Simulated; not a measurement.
# Run report: OsRu, single-point calculation

- system: OsRu (P-6m2, 2 atoms in the cell)
- method: DFT PBE, scalar-relativistic, plane waves, PAW, no spin polarisation

The structure derives from a Materials Project entry. Figures and captions count atoms from 1; the log counts them from 0 in places.

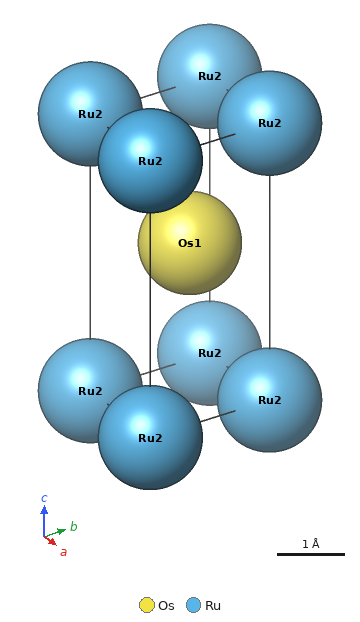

**Figure 1.** The input geometry (spheres-only view of the cell of the calculation, seen slightly off an axis; atoms are numbered from 1 in the order of the input). An atom can appear more than once, as a periodic image.

Input
```yaml
crystal:
  lattice:
    - [2.7270093849, 0.0, 0.0]
    - [-1.3635046924, 2.3616594037, 0.0]
    - [0.0, 0.0, 4.3003183659]
  atoms:
    - { symbol: Os, position: [0.3333333333, 0.6666666667, 0.5] }
    - { symbol: Ru, position: [0.0, 0.0, 0.0] }
basis:
  ecutwfc: 420
  ecutrho_ratio: 4
kpoints:
  mp_grid: { grid: [14, 14, 8] }
hamiltonian:
  xc: pbe
scf:
  occupations: { method: gaussian, width: 0.05 }
output:
  forces: true
  stress: true
  eigenvalues: true
```

Run on 4 threads of Arm Neoverse V1, 24 GiB of memory available, shared host.

Launch command:
```bash
dft run input.yaml --threads 4 --pin off --max-ram 9216MiB --backend cpu --events-out ev --progress --plain --runs-dir out
```

The program's output
```
Engine: dft, aarch64-unknown-linux-gnu
Pseudopotentials: kind: paw
Pseudopotential: Os, paw, valence charge 16, recommended cutoff 420 eV (normal), Os.paw
Pseudopotential: Ru, paw, valence charge 16, recommended cutoff 420 eV (normal), Ru.paw
Functional definition: PBE
  parameter kappa = 0.804
  parameter beta = 0.06672455060314922
  exchange = pbe_x(kappa = kappa, mu = beta*pi^2/3)
  correlation = pbe_c(beta = beta)
Crystal: 2 atoms, lattice volume = 27.695 Å³
Basis set: ecut = 420 eV, 537 PW (Γ), exchange–correlation on 40×40×60 points (8 copies of the dense FFT grid, shifted against one another)
Bands: 20, of which v1, the nominal top of the filled ones, is band 16 counted from 1 (15 counted from 0)
Symmetry: 12 space group operations
Space group: P-6m2 (ITA 187), of the structure as read, at distance tolerance 3.0e-5 Å
k-points: 120 of 1568 (time reversal used)
Non-local potential: Os, projectors of the file, l = 0: 3, l = 1: 2, l = 2: 2, l = 3: 1
Non-local potential: Ru, projectors of the file, l = 0: 3, l = 1: 2, l = 2: 2, l = 3: 1
PAW form: soft (Blöchl's): semilocal exchange-correlation on the pseudo side does not see the compensation charge
PAW one-centre angular grid: Os, 590 points (default); XC on 64 Gauss nodes
PAW one-centre angular grid: Ru, 590 points (default); XC on 64 Gauss nodes
Initial density: superposition of atomic densities (neutral atoms: chi_scale 0, normalization atom), corrected by the library's trained network
Initial wavefunctions: pseudopotential atomic-orbital guess
Functional: x = pbe(κ = 0.804, μ = 0.2195149727645171), c = pbe(β = 0.06672455060314922)
SCF iter   1: F=—  HF=-17263.242785 eV  |F-HF|=—  |Δ(HF+E_count)|=         —  Δρ=9.85e-3  dr2=2.63e-2  ethr=1.77e-3  ⟨swp⟩=4.5  Hψ=9394  notcnv=0
preconditioner: auto → none  [metal: Δε(μ)=0.030 eV  Ē_g=6.305 eV  σ=0.050 eV  W_gap=0.30  n_scr=8 (ndim 8)  ℏωp=28.2 eV  f_vac=0.000  D(μ)=2.28/eV (n_scr^D=22)  sad-step TF]
SCF iter   2: F=—  HF=-17263.245034 eV  |F-HF|=—  |Δ(HF+E_count)|=   2.25e-3  Δρ=6.26e-3  dr2=1.43e-2  ethr=8.21e-5  ⟨swp⟩=1.3  Hψ=3514  notcnv=0
SCF iter   3: F=—  HF=-17263.245319 eV  |F-HF|=—  |Δ(HF+E_count)|=   2.85e-4  Δρ=1.15e-3  dr2=3.70e-4  ethr=4.48e-5  ⟨swp⟩=1.0  Hψ=2366  notcnv=0
SCF iter   4: F=—  HF=-17263.245291 eV  |F-HF|=—  |Δ(HF+E_count)|=   2.81e-5  Δρ=4.14e-4  dr2=2.40e-5  ethr=1.16e-6  ⟨swp⟩=2.0  Hψ=3947  notcnv=0
SCF iter   5: F=—  HF=-17263.245293 eV  |F-HF|=—  |Δ(HF+E_count)|=   2.23e-6  Δρ=6.00e-5  dr2=8.01e-7  ethr=7.50e-8  ⟨swp⟩=2.0  Hψ=3648  notcnv=0
SCF iter   6: F=-17263.245293 eV  HF=-17263.245293 eV  |F-HF|=3.03e-9  |Δ(HF+E_count)|=   9.76e-8  Δρ=1.01e-5  dr2=1.32e-8  ethr=3.13e-10  ⟨swp⟩=6.1  Hψ=10631  notcnv=0
SCF 1 converged in 6 iterations: F = -17263.245293 eV  dr2 = 1.32e-8
  greatest PAW one-centre occupation: 1.000 electrons in one spin orbital (limit 2), on the Os atom at site 0 (counted from 0), in its partial waves of l = 0
SCF converged after 6 iterations
Free energy (F): -17263.245293 eV
Harris-Foulkes:  -17263.245293 eV  (|F-HF|=3.03e-9)
Internal energy: -17263.242650 eV  (E = F + TS)
E sigma→0 (E₀):  -17263.243971 eV
Entropy (-TS):   -0.002643 eV (-1.322 meV/atom)
Fermi energy:    24.641555 eV
--- Per-component energies (eV) ---
  E_band       = -121.635645
  E_kinetic    = 1076.142355
  E_local      = -2051.061338  (includes V_loc(G=0)·N_el)
  E_nonlocal   = 340.937527
  E_hartree    = 733.429643
  E_xc         = -457.560086
  E_vxc        = -523.717351  (∫ρ·V_xc dr)
  E_paw        = -12472.333798  (= ΣΔE_a)
  E_vpaw       = -430.794638  (= ΣTr[D̂ρ^β])
  E_aug_tail   = -0.000268  (compensation charges beyond the density's cutoff)
  E_ewald      = -4432.796685
  E_smearing   = -0.002643  (= −TS)
  E_closure    = 0.000000  (closes the sum)
  Σ components = -17263.245293   (vs F -17263.245293, Δ=0.00e0)
--- Forces (eV/Å), atoms counted from 1 ---
  atom   1  Os    -0.00000000    -0.00000000     0.00000000
  atom   2  Ru     0.00000000     0.00000000     0.00000000
  max |Σ_I F_I| component: 5.55e-17 eV/Å
--- Stress (GPa, compression-positive) ---
        4.338831       0.000000       0.000000
        0.000000       4.338831       0.000000
        0.000000       0.000000       5.042066
  P = ⅓ Tr σ = 4.5732 GPa (45.732 kbar)
--- Band table (eV; the first three rows and the last of 120) ---
  k-point 0: bands = ["-61.8366", "-48.4588", "-21.3989", "-20.8818", "-20.8818", "-18.4002", "-18.0465", "-18.0465", "14.9288", "17.8834", "21.8206", "21.8206", "22.0824", "22.6042", "22.6042", "23.1445", "23.1445", "25.3118", "26.1028", "26.1028"]
  k-point 1: bands = ["-61.8365", "-48.4590", "-21.3846", "-20.8815", "-20.8815", "-18.4192", "-18.0470", "-18.0470", "15.0920", "17.9488", "21.7093", "21.7093", "21.9829", "22.4911", "22.4911", "23.4079", "23.4079", "24.7201", "26.1201", "26.1201"]
  k-point 2: bands = ["-61.8365", "-48.4594", "-21.3491", "-20.8807", "-20.8807", "-18.4659", "-18.0481", "-18.0481", "15.5356", "18.1206", "21.5529", "21.5529", "21.7322", "22.2201", "22.2201", "23.4395", "23.9942", "23.9942", "26.0921", "26.0921"]
  k-point 119: bands = ["-61.7691", "-48.3515", "-21.4902", "-21.3644", "-21.2163", "-18.5565", "-18.4530", "-18.3713", "19.2587", "19.3154", "20.1770", "20.2836", "21.4000", "21.7622", "23.3552", "23.4803", "25.9371", "26.2808", "32.1782", "32.7909"]
```

Summary

```tsv
quantity	value
outcome	converged
space group (tolerance 0.01 Å)	P-6m2 (187)
electrons treated	32
free energy	−17263.2453 eV
Fermi energy	24.642 eV
gap on the k-point mesh	none (metallic)
pressure	4.57 GPa
largest force (length of the vector)	under 0.001 eV/Å
wall time	1.6 s (CPU time 5.7 s)
peak memory	0.38 GiB
```

Notes

Spin–orbit coupling is left out, which matters for Os.
